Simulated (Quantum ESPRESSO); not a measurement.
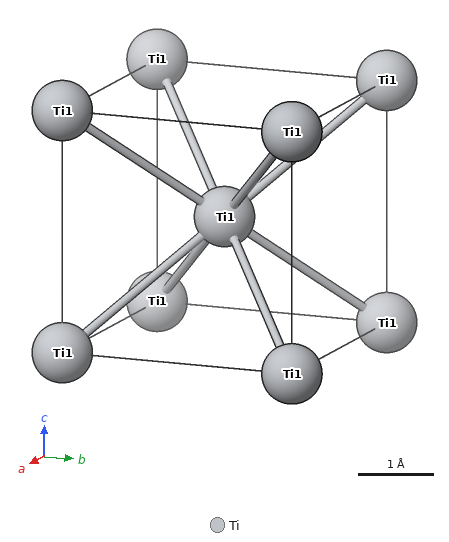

The structure as given in the input (ball-and-stick view of the cell 2 times as large as that of the calculation, set on its symmetry axes, seen slightly off an axis; atoms are numbered from 1 in the order of the input). Near neighbours in the crystal (not all of them lie inside the picture): Ti has 8 Ti at 2.90 Å.

## Ti: single-point calculation (part 1 of 2)

- system: Ti (Im-3m, 1 atom in the cell)
- method: Kohn-Sham DFT of a periodic cell, PBEsol, PseudoDojo 0.4 SR PBEsol stringent, spin-polarised (Quantum ESPRESSO 7.5)

The structure derives from an entry of the Crystallography Open Database. The volume is scaled by 1.06.

Input
```
&CONTROL
  calculation = 'scf'
  prefix = 'pwscf'
  outdir = './tmp'
  pseudo_dir = './pseudo'
  tprnfor = .true.
  tstress = .true.
  disk_io = 'nowf'
/
&SYSTEM
  ibrav = 0
  nat = 1
  ntyp = 1
  ecutwfc = 84
  nbnd = 15
  occupations = 'smearing'
  smearing = 'mv'
  degauss = 0.00367493
  nspin = 2
  starting_magnetization(1) = 0.0833
/
&ELECTRONS
  conv_thr = 2d-10
  electron_maxstep = 120
  mixing_beta = 0.3
/
ATOMIC_SPECIES
Ti    47.8670 Ti.upf
CELL_PARAMETERS angstrom
  -1.6731846416    1.6731846416    1.6731846416
   1.6731846416   -1.6731846416    1.6731846416
   1.6731846416    1.6731846416   -1.6731846416
ATOMIC_POSITIONS crystal
Ti     0.0000000000    0.0000000000    0.0000000000
K_POINTS automatic
9 9 9 0 0 0
```

Run as:
```bash
OMP_NUM_THREADS=1 pw.x -in pw.in > pw.out
```

Log
```
This program is part of the open-source Quantum ESPRESSO suite
     for quantum simulation of materials; please cite
         "P. Giannozzi et al., J. Phys.:Condens. Matter 21 395502 (2009);
         "P. Giannozzi et al., J. Phys.:Condens. Matter 29 465901 (2017);
         "P. Giannozzi et al., J. Chem. Phys. 152 154105 (2020);
          URL
     in publications or presentations arising from this work. More details at

     Message from routine setup:
     using ibrav=0 with symmetry is DISCOURAGED, use correct ibrav instead

     G-vector sticks info
     --------------------
     sticks:   dense  smooth     PW     G-vecs:    dense   smooth      PW
     Sum         749     749    229                13115    13115    2243

     Using Slab Decomposition

     bravais-lattice index     =            0
     lattice parameter (alat)  =       5.4765  a.u.
     unit-cell volume          =     126.4411 (a.u.)^3
     number of atoms/cell      =            1
     number of atomic types    =            1
     number of electrons       =        12.00
     number of Kohn-Sham states=           15
     kinetic-energy cutoff     =      84.0000  Ry
     charge density cutoff     =     336.0000  Ry
     scf convergence threshold =      2.0E-10
     mixing beta               =       0.3000
     number of iterations used =            8  plain     mixing
     Exchange-correlation= PBESOL
                           (   1   4  10   8   0   0   0)

     celldm(1)=   5.476503  celldm(2)=   0.000000  celldm(3)=   0.000000
     celldm(4)=   0.000000  celldm(5)=   0.000000  celldm(6)=   0.000000

     crystal axes: (cart. coord. in units of alat)
               a(1) = (  -0.577350   0.577350   0.577350 )
               a(2) = (   0.577350  -0.577350   0.577350 )
               a(3) = (   0.577350   0.577350  -0.577350 )

     reciprocal axes: (cart. coord. in units 2 pi/alat)
               b(1) = ( -0.000000  0.866025  0.866025 )
               b(2) = (  0.866025 -0.000000  0.866025 )
               b(3) = (  0.866025  0.866025  0.000000 )

     PseudoPot. # 1 for Ti read from file:
     Ti.upf
     Pseudo is Norm-conserving + core correction, Zval = 12.0
     Generated using ONCVPSP code by D. R. Hamann
     Using radial grid of 1586 points,  6 beta functions with:
                l(1) =   0
                l(2) =   0
                l(3) =   1
                l(4) =   1
                l(5) =   2
                l(6) =   2

     atomic species   valence    mass     pseudopotential
     Ti               12.00    47.86700     Ti( 1.00)

     Starting magnetic structure
     atomic species   magnetization
     Ti              0.083

     48 Sym. Ops., with inversion, found

   Cartesian axes

     site n.     atom                  positions (alat units)
         1        Ti     tau(   1) = (   0.0000000   0.0000000   0.0000000  )

     number of k points=    35  Marzari-Vanderbilt smearing, width (Ry)=  0.0037
                       cart. coord. in units 2pi/alat
        k(    1) = (   0.0000000   0.0000000   0.0000000), wk =   0.0013717
        k(    2) = (   0.0962250   0.0962250   0.0000000), wk =   0.0164609
        k(    3) = (   0.1924501   0.1924501   0.0000000), wk =   0.0164609
        k(    4) = (   0.2886751   0.2886751   0.0000000), wk =   0.0164609
        k(    5) = (   0.3849002   0.3849002   0.0000000), wk =   0.0164609
        k(    6) = (   0.1924501   0.0962250   0.0962250), wk =   0.0329218
        k(    7) = (   0.2886751   0.1924501   0.0962250), wk =   0.0658436
        k(    8) = (   0.3849002   0.2886751   0.0962250), wk =   0.0658436
        k(    9) = (   0.4811252   0.3849002   0.0962250), wk =   0.0329218
        k(   10) = (   0.3849002   0.1924501   0.1924501), wk =   0.0329218
        k(   11) = (   0.4811252   0.2886751   0.1924501), wk =   0.0658436
        k(   12) = (   0.5773503   0.2886751   0.2886751), wk =   0.0109739
        k(   13) = (   0.1924501   0.1924501   0.1924501), wk =   0.0109739
        k(   14) = (   0.2886751   0.2886751   0.1924501), wk =   0.0329218
        k(   15) = (   0.3849002   0.3849002   0.1924501), wk =   0.0329218
        k(   16) = (  -0.0000000  -0.0000000   0.1924501), wk =   0.0082305
        k(   17) = (   0.3849002   0.2886751   0.2886751), wk =   0.0329218
        k(   18) = (   0.4811252   0.3849002   0.2886751), wk =   0.0329218
        k(   19) = (   0.0000000  -0.0962250   0.2886751), wk =   0.0329218
        k(   20) = (  -0.0000000  -0.1924501   0.3849002), wk =   0.0329218
        k(   21) = (   0.0962250  -0.0962250   0.3849002), wk =   0.0329218
        k(   22) = (   0.0000000  -0.2886751   0.4811252), wk =   0.0329218
        k(   23) = (   0.0962250  -0.1924501   0.4811252), wk =   0.0658436
        k(   24) = (  -0.7698004  -0.2886751  -0.2886751), wk =   0.0329218
        k(   25) = (  -0.6735753  -0.1924501  -0.2886751), wk =   0.0329218
        k(   26) = (   0.3849002   0.3849002   0.3849002), wk =   0.0109739
        k(   27) = (   0.0000000   0.0000000   0.3849002), wk =   0.0082305
        k(   28) = (  -0.0000000  -0.0962250   0.4811252), wk =   0.0329218
        k(   29) = (   0.0000000  -0.1924501   0.5773503), wk =   0.0329218
        k(   30) = (   0.0962250  -0.0962250   0.5773503), wk =   0.0329218
        k(   31) = (  -0.7698004  -0.1924501  -0.1924501), wk =   0.0329218
        k(   32) = (  -0.0000000  -0.0000000   0.5773503), wk =   0.0082305
        k(   33) = (   0.0000000  -0.0962250   0.6735753), wk =   0.0329218
        k(   34) = (  -0.7698004  -0.0962250  -0.0962250), wk =   0.0109739
        k(   35) = (   0.0000000   0.0000000   0.7698004), wk =   0.0082305

     Dense  grid:    13115 G-vectors     FFT dimensions: (  32,  32,  32)

     Generating pointlists ...
     new r_m :   0.4125 (alat units)  2.2591 (a.u.) for type    1

     Initial potential from superposition of free atoms

     starting charge      11.9985, renormalised to      12.0000
     Starting wfcs are   10 randomized atomic wfcs +    5 random wfcs

     Self-consistent Calculation

     iteration #  1     ecut=    84.00 Ry     beta= 0.30
     Davidson diagonalization with overlap
     ethr =  1.00E-02,  avg # of iterations =  4.3

     Threshold (ethr) on eigenvalues was too large:
     Diagonalizing with lowered threshold

     Davidson diagonalization with overlap
     ethr =  3.68E-04,  avg # of iterations =  1.2

     total energy              =    -118.58161842 Ry
     estimated scf accuracy    <       0.04473245 Ry

     total magnetization       =     0.78 Bohr mag/cell
     absolute magnetization    =     0.78 Bohr mag/cell

     iteration #  2     ecut=    84.00 Ry     beta= 0.30
     Davidson diagonalization with overlap
     ethr =  3.73E-04,  avg # of iterations =  1.1

     total energy              =    -118.58575191 Ry
     estimated scf accuracy    <       0.00511451 Ry

     total magnetization       =     0.85 Bohr mag/cell
     absolute magnetization    =     0.85 Bohr mag/cell

     iteration #  3     ecut=    84.00 Ry     beta= 0.30
     Davidson diagonalization with overlap
     ethr =  4.26E-05,  avg # of iterations =  1.7

     total energy              =    -118.58716534 Ry
     estimated scf accuracy    <       0.00089245 Ry

     total magnetization       =     0.86 Bohr mag/cell
     absolute magnetization    =     0.86 Bohr mag/cell

     iteration #  4     ecut=    84.00 Ry     beta= 0.30
     Davidson diagonalization with overlap
     ethr =  7.44E-06,  avg # of iterations =  1.9

     total energy              =    -118.58743288 Ry
     estimated scf accuracy    <       0.00003674 Ry

     total magnetization       =     0.86 Bohr mag/cell
     absolute magnetization    =     0.86 Bohr mag/cell

     iteration #  5     ecut=    84.00 Ry     beta= 0.30
     Davidson diagonalization with overlap
     ethr =  3.06E-07,  avg # of iterations =  1.6

     total energy              =    -118.58744322 Ry
     estimated scf accuracy    <       0.00001232 Ry

     total magnetization       =     0.86 Bohr mag/cell
     absolute magnetization    =     0.86 Bohr mag/cell

     iteration #  6     ecut=    84.00 Ry     beta= 0.30
     Davidson diagonalization with overlap
     ethr =  1.03E-07,  avg # of iterations =  2.0

     total energy              =    -118.58744961 Ry
     estimated scf accuracy    <       0.00000058 Ry

     total magnetization       =     0.87 Bohr mag/cell
     absolute magnetization    =     0.87 Bohr mag/cell

     iteration #  7     ecut=    84.00 Ry     beta= 0.30
     Davidson diagonalization with overlap
     ethr =  4.81E-09,  avg # of iterations =  1.1

     total energy              =    -118.58745011 Ry
     estimated scf accuracy    <       0.00000021 Ry

     total magnetization       =     0.87 Bohr mag/cell
     absolute magnetization    =     0.87 Bohr mag/cell

     iteration #  8     ecut=    84.00 Ry     beta= 0.30
     Davidson diagonalization with overlap
     ethr =  1.79E-09,  avg # of iterations =  2.0

     total energy              =    -118.58745057 Ry
     estimated scf accuracy    <       0.00000005 Ry

     total magnetization       =     0.87 Bohr mag/cell
     absolute magnetization    =     0.87 Bohr mag/cell

     iteration #  9     ecut=    84.00 Ry     beta= 0.30
     Davidson diagonalization with overlap
     ethr =  4.09E-10,  avg # of iterations =  1.0

     total energy              =    -118.58745058 Ry
     estimated scf accuracy    <       0.00000003 Ry

     total magnetization       =     0.87 Bohr mag/cell
     absolute magnetization    =     0.87 Bohr mag/cell

     iteration # 10     ecut=    84.00 Ry     beta= 0.30
     Davidson diagonalization with overlap
     ethr =  2.18E-10,  avg # of iterations =  1.4

     total energy              =    -118.58745061 Ry
     estimated scf accuracy    <          2.6E-10 Ry

     total magnetization       =     0.87 Bohr mag/cell
     absolute magnetization    =     0.87 Bohr mag/cell

     iteration # 11     ecut=    84.00 Ry     beta= 0.30
     Davidson diagonalization with overlap
     ethr =  2.19E-12,  avg # of iterations =  2.0

     total energy              =    -118.58745061 Ry
     estimated scf accuracy    <          2.4E-10 Ry

     total magnetization       =     0.87 Bohr mag/cell
     absolute magnetization    =     0.87 Bohr mag/cell

     iteration # 12     ecut=    84.00 Ry     beta= 0.30
     Davidson diagonalization with overlap
     ethr =  1.98E-12,  avg # of iterations =  1.5

     Magnetic moment per site  (integrated on atomic sphere of radius R)
     atom   1 (R=0.412)  charge= 10.4553  magn=  0.6434

     End of self-consistent calculation

 ------ SPIN UP ------------

          k = 0.0000 0.0000 0.0000 (  1601 PWs)   bands (ev):

   -44.8240 -20.8705 -20.8705 -20.8705   5.8216  12.4445  12.4445  12.4445
    14.2279  14.2279  28.5248  28.5248  28.5248  33.9949  33.9949

          k = 0.0962 0.0962 0.0000 (  1627 PWs)   bands (ev):

   -44.8125 -20.9353 -20.8909 -20.8707   6.2108  12.2788  12.3875  12.7218
    14.0547  14.2389  27.7138  28.3625  28.8220  32.8718  33.7155

          k = 0.1925 0.1925 0.0000 (  1629 PWs)   bands (ev):

   -44.7833 -21.0968 -20.9424 -20.8713   7.2703  11.8857  12.0976  13.4873
    13.9068  14.2912  25.3137  27.2049  29.4758  31.0571  32.5343

          k = 0.2887 0.2887 0.0000 (  1627 PWs)   bands (ev):

   -44.7498 -21.2762 -21.0003 -20.8721   8.5665  11.4773  11.8706  14.0312
    14.3972  14.5119  22.2687  25.6546  28.5956  30.0567  32.3935

          k = 0.3849 0.3849 0.0000 (  1643 PWs)   bands (ev):

   -44.7279 -21.3910 -21.0378 -20.8726   9.2435  11.2291  12.3676  14.1427
    14.4974  15.3213  19.9399  24.6959  27.0506  30.3552  32.6505

          k = 0.1925 0.0962 0.0962 (  1630 PWs)   bands (ev):

   -44.7921 -21.0461 -20.9143 -20.8861   6.9415  12.0614  12.1152  13.2872
    13.8376  14.3239  26.5026  27.1683  29.3262  30.8252  32.6528

          k = 0.2887 0.1925 0.0962 (  1641 PWs)   bands (ev):

   -44.7608 -21.2026 -20.9766 -20.8928   8.1817  11.6420  11.7615  13.8200
    14.2506  14.4579  23.8865  25.5553  28.3907  30.0939  33.4773

          k = 0.3849 0.2887 0.0962 (  1644 PWs)   bands (ev):

   -44.7331 -21.3342 -21.0380 -20.8950   9.2664  11.3212  11.7737  14.0229
    14.5382  15.3481  20.9651  24.4133  26.7189  30.6256  33.9180

          k = 0.4811 0.3849 0.0962 (  1637 PWs)   bands (ev):

   -44.7221 -21.3852 -21.0626 -20.8957   9.5430  11.2118  12.1332  14.0986
    14.6428  15.9248  19.5201  23.9573  26.0621  30.8176  34.2149

          k = 0.3849 0.1925 0.1925 (  1643 PWs)   bands (ev):

   -44.7351 -21.2883 -21.0479 -20.9184   9.3752  11.2238  11.5591  13.8825
    14.5291  15.4983  22.5766  22.6759  26.9864  30.5041  33.4848

          k = 0.4811 0.2887 0.1925 (  1646 PWs)   bands (ev):

   -44.7183 -21.3227 -21.1231 -20.9271  10.1012  11.1267  11.5054  14.0915
    14.5589  16.8625  19.9836  21.7712  26.3063  31.0776  33.2858

          k = 0.5774 0.2887 0.2887 (  1652 PWs)   bands (ev):

   -44.7125 -21.2389 -21.2389 -20.9372  10.6729  11.0993  11.0993  14.3581
    14.3581  18.8945  18.8945  19.9185  26.3630  32.0270  32.0270

          k = 0.1925 0.1925 0.1925 (  1634 PWs)   bands (ev):

   -44.7687 -21.1777 -20.9205 -20.9205   7.9286  11.6366  11.6366  14.1736
    14.1736  14.2701  25.2571  25.2571  27.1470  30.4965  35.7969

          k = 0.2887 0.2887 0.1925 (  1635 PWs)   bands (ev):

   -44.7419 -21.2836 -21.0016 -20.9276   9.2087  11.2590  11.3344  14.2021
    14.4039  15.4574  22.4604  24.1028  24.9913  31.6771  35.8100

          k = 0.3849 0.3849 0.1925 (  1632 PWs)   bands (ev):

   -44.7243 -21.3360 -21.0704 -20.9322   9.8716  11.0608  11.6702  14.2916
    14.5201  16.5577  19.9131  23.4112  23.9996  32.1830  35.8435

          k =-0.0000-0.0000 0.1925 (  1613 PWs)   bands (ev):
```

Time and hardware: the PBEsol single point behind this took 15 s of wall time on one thread of Arm Neoverse V2. The host was shared with other jobs, which can slow a run.
